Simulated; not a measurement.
# ZrAu: single-point calculation

ZrAu (P4/mmm, 2 atoms in the cell), computed with DFT LDA, scalar-relativistic, plane waves, PAW, no spin polarisation.

The structure derives from a Materials Project entry. Figures and captions count atoms from 1; the log counts them from 0 in places.

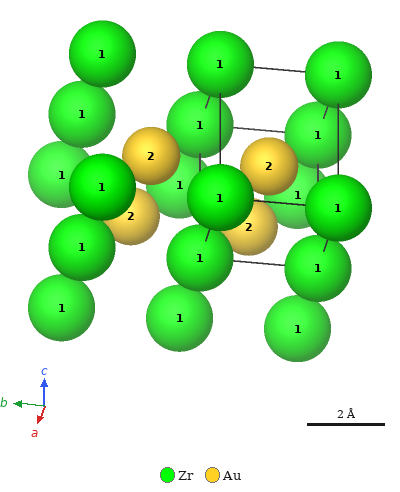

**Figure 1.** The input geometry (spheres-only view of the cell of the calculation, repeated 2 × 2 × 1, seen at an oblique angle; atoms are numbered from 1 in the order of the input).

## Input
```yaml
crystal:
  lattice:
    - [3.1214, 0.0, 0.0]
    - [0.0, 3.1214, 0.0]
    - [0.0, 0.0, 4.0404902125]
  atoms:
    - { symbol: Zr, position: [0.0, 0.0, 0.0] }
    - { symbol: Au, position: [0.5, 0.5, 0.5] }
basis:
  ecutwfc: 420
kpoints:
  mp_grid: { grid: [14, 14, 12] }
hamiltonian:
  xc: lda
  pseudopotentials: { kind: paw }
scf:
  occupations: { method: gaussian, width: 0.15 }
output:
  forces: true
  stress: true
  eigenvalues: true
```

Command:
```bash
dft run input.yaml --threads 1 --pin off --max-ram 2048MiB --backend cpu --events-out ev --progress --plain --runs-dir out
```

## Output
```
Engine: dft, aarch64-unknown-linux-gnu
Pseudopotentials: kind: paw
Pseudopotential: Zr, paw, valence charge 12, recommended cutoff 420 eV (normal), Zr.paw
Pseudopotential: Au, paw, valence charge 19, recommended cutoff 420 eV (normal), Au.paw
Functional definition: SPW92
  exchange = slater_x
  correlation = pw_c
Crystal: 2 atoms, lattice volume = 39.367 Å³
Basis set: ecut = 420 eV, 773 PW (Γ)
Bands: 20, of which v1, the nominal top of the filled ones, is band 16 counted from 1 (15 counted from 0)
Symmetry: 16 space group operations
Space group: P4/mmm (ITA 123), of the structure as read, at distance tolerance 3.4e-5 Å
k-points: 252 of 2352
Non-local potential: Zr, projectors of the file, l = 0: 3, l = 1: 2, l = 2: 2, l = 3: 2
Non-local potential: Au, projectors of the file, l = 0: 3, l = 1: 2, l = 2: 2, l = 3: 1
PAW form: soft (Blöchl's): semilocal exchange-correlation on the pseudo side does not see the compensation charge
PAW frozen core: Zr, regenerated for the run's functional, and the local potential with it (the file was generated under x = pbe(κ = 0.804, μ = 0.2195149727645171), c = pbe(β = 0.06672455060314922))
PAW frozen core: Au, regenerated for the run's functional, and the local potential with it (the file was generated under x = pbe(κ = 0.804, μ = 0.2195149727645171), c = pbe(β = 0.06672455060314922))
PAW one-centre angular grid: Zr, 590 points (default); XC on 64 Gauss nodes
PAW one-centre angular grid: Au, 590 points (default); XC on 64 Gauss nodes
Initial density: superposition of atomic densities (neutral atoms: chi_scale 0, normalization atom), corrected by the library's trained network
Initial wavefunctions: pseudopotential atomic-orbital guess
Functional: x = slater, c = lda
SCF iter   1: F=—  HF=-16943.504099 eV  |F-HF|=—  |Δ(HF+E_count)|=         —  Δρ=7.14e-3  dr2=1.08e-2  ethr=1.77e-3  ⟨swp⟩=4.0  Hψ=19117  notcnv=0
preconditioner: auto → Kerker (q_TF=auto, 2.622 Å⁻¹)  [metal: Δε(μ)=0.013 eV  Ē_g=6.787 eV  σ=0.150 eV  W_gap=0.05  n_scr=14 (ndim 8)  ℏωp=22.9 eV  f_vac=0.000  D(μ)=2.05/eV (n_scr^D=18)]
SCF iter   2: F=—  HF=-16943.502845 eV  |F-HF|=—  |Δ(HF+E_count)|=   1.25e-3  Δρ=3.57e-3  dr2=1.52e-3  ethr=3.48e-5  ⟨swp⟩=1.9  Hψ=8702  notcnv=0
SCF iter   3: F=—  HF=-16943.502576 eV  |F-HF|=—  |Δ(HF+E_count)|=   2.69e-4  Δρ=1.06e-3  dr2=1.72e-4  ethr=4.91e-6  ⟨swp⟩=1.0  Hψ=5021  notcnv=0
SCF iter   4: F=—  HF=-16943.502566 eV  |F-HF|=—  |Δ(HF+E_count)|=   1.04e-5  Δρ=1.64e-4  dr2=9.51e-6  ethr=5.54e-7  ⟨swp⟩=1.1  Hψ=5363  notcnv=0
SCF iter   5: F=—  HF=-16943.502560 eV  |F-HF|=—  |Δ(HF+E_count)|=   5.15e-6  Δρ=3.09e-5  dr2=4.47e-7  ethr=3.07e-8  ⟨swp⟩=2.4  Hψ=6390  notcnv=0
SCF iter   6: F=-16943.502560 eV  HF=-16943.502560 eV  |F-HF|=4.99e-9  |Δ(HF+E_count)|=   6.11e-8  Δρ=5.09e-6  dr2=1.20e-8  ethr=3.23e-10  ⟨swp⟩=4.5  Hψ=17666  notcnv=0
SCF 1 converged in 6 iterations: F = -16943.502560 eV  dr2 = 1.20e-8
  greatest PAW one-centre occupation: 1.003 electrons in one spin orbital (limit 2), on the Au atom at site 1 (counted from 0), in its partial waves of l = 0
```

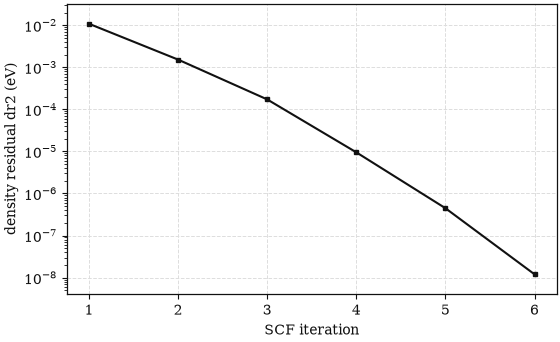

**Figure 2.** Convergence of the self-consistent field: density residual dr2 against the SCF iteration. The residual falls at every step.

```
SCF converged after 6 iterations
Free energy (F): -16943.502560 eV
Harris-Foulkes:  -16943.502560 eV  (|F-HF|=4.99e-9)
Internal energy: -16943.479226 eV  (E = F + TS)
E sigma→0 (E₀):  -16943.490893 eV
Entropy (-TS):   -0.023335 eV (-11.667 meV/atom)
Fermi energy:    17.151986 eV
--- Per-component energies (eV) ---
  E_band       = -346.786575
  E_kinetic    = 937.262592
  E_local      = -2640.458708  (includes V_loc(G=0)·N_el)
  E_nonlocal   = 162.104216
  E_hartree    = 1054.901986
  E_xc         = -388.140715
  E_vxc        = -466.868512  (∫ρ·V_xc dr)
  E_paw        = -12270.892682  (= ΣΔE_a)
  E_vpaw       = -448.628904  (= ΣTr[D̂ρ^β])
  E_aug_tail   = 0.001314  (compensation charges beyond the density's cutoff)
  E_ewald      = -3799.150347
  E_core_change = 0.893119  (= ΣΔE_core)
  E_smearing   = -0.023335  (= −TS)
  E_closure    = -0.000000  (closes the sum)
  Σ components = -16943.502560   (vs F -16943.502560, Δ=0.00e0)
--- Forces (eV/Å), atoms counted from 1 ---
  atom   1  Zr     0.00000000     0.00000000     0.00000000
  atom   2  Au     0.00000000     0.00000000     0.00000000
  max |Σ_I F_I| component: 1.28e-29 eV/Å
--- Stress (GPa, compression-positive) ---
       -8.813971       0.000000       0.000000
        0.000000      -8.813971       0.000000
        0.000000       0.000000      -7.889469
  P = ⅓ Tr σ = -8.5058 GPa (-85.058 kbar)
--- Band table (eV; the first three rows and the last of 252) ---
  k-point 0: bands = ["-89.1278", "-40.4432", "-40.3704", "-40.3704", "-31.7935", "-9.9313", "-9.4966", "-9.4966", "8.9498", "11.0831", "11.1139", "12.6963", "12.6963", "13.4274", "16.5608", "17.5188", "19.9459", "20.8594", "20.8594", "21.4973"]
  k-point 1: bands = ["-89.1278", "-40.4433", "-40.3704", "-40.3704", "-31.7931", "-9.9369", "-9.4967", "-9.4967", "9.0338", "11.1275", "11.1308", "12.7097", "12.7097", "13.4311", "16.5122", "17.3385", "19.7787", "20.6882", "20.6882", "21.4817"]
  k-point 2: bands = ["-89.1278", "-40.4437", "-40.3704", "-40.3704", "-31.7922", "-9.9521", "-9.4970", "-9.4970", "9.2763", "11.1781", "11.2587", "12.7470", "12.7470", "13.4414", "16.3803", "16.7856", "19.4528", "20.2825", "20.2825", "21.4393"]
  k-point 251: bands = ["-89.1257", "-40.4369", "-40.4103", "-40.4103", "-31.6632", "-10.0698", "-10.0698", "-9.8430", "11.4966", "12.0017", "12.0017", "13.1696", "14.2830", "14.4496", "15.2609", "15.2609", "18.9516", "20.2071", "22.9507", "25.0256"]
```

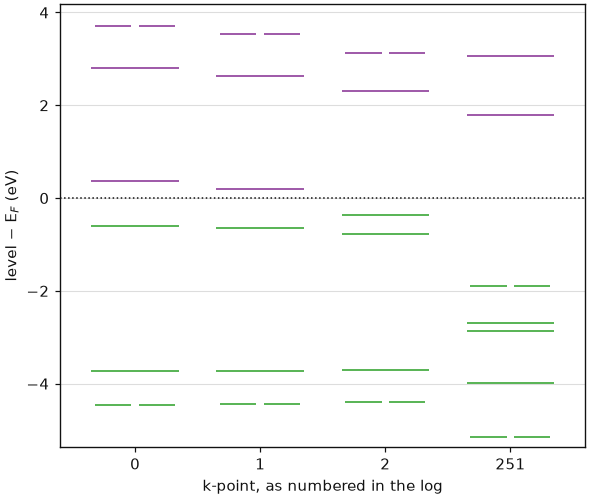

**Figure 3.** Kohn–Sham levels near the Fermi level (dotted) at the few k-points that the log prints; levels within 0.02 eV of each other stand side by side. The system is metallic on the full mesh.

## Key numbers

| quantity | value |
| --- | --- |
| outcome | converged |
| space group (tolerance 0.01 Å) | P4/mmm (123) |
| electrons treated | 31 |
| free energy | −16943.5026 eV |
| Fermi energy | 17.152 eV |
| gap on the k-point mesh | none (metallic) |
| pressure | −8.51 GPa |
| largest force (length of the vector) | under 0.001 eV/Å |
| hardware | 1 thread of Arm Neoverse N1, 98 GiB of memory available, shared host |
| wall time | 14 s |
| peak memory | 0.43 GiB |

## Notes

Spin–orbit coupling is left out, which matters for Au. The cell is under a tension of 8.5 GPa at this level, so it is not at its equilibrium volume.
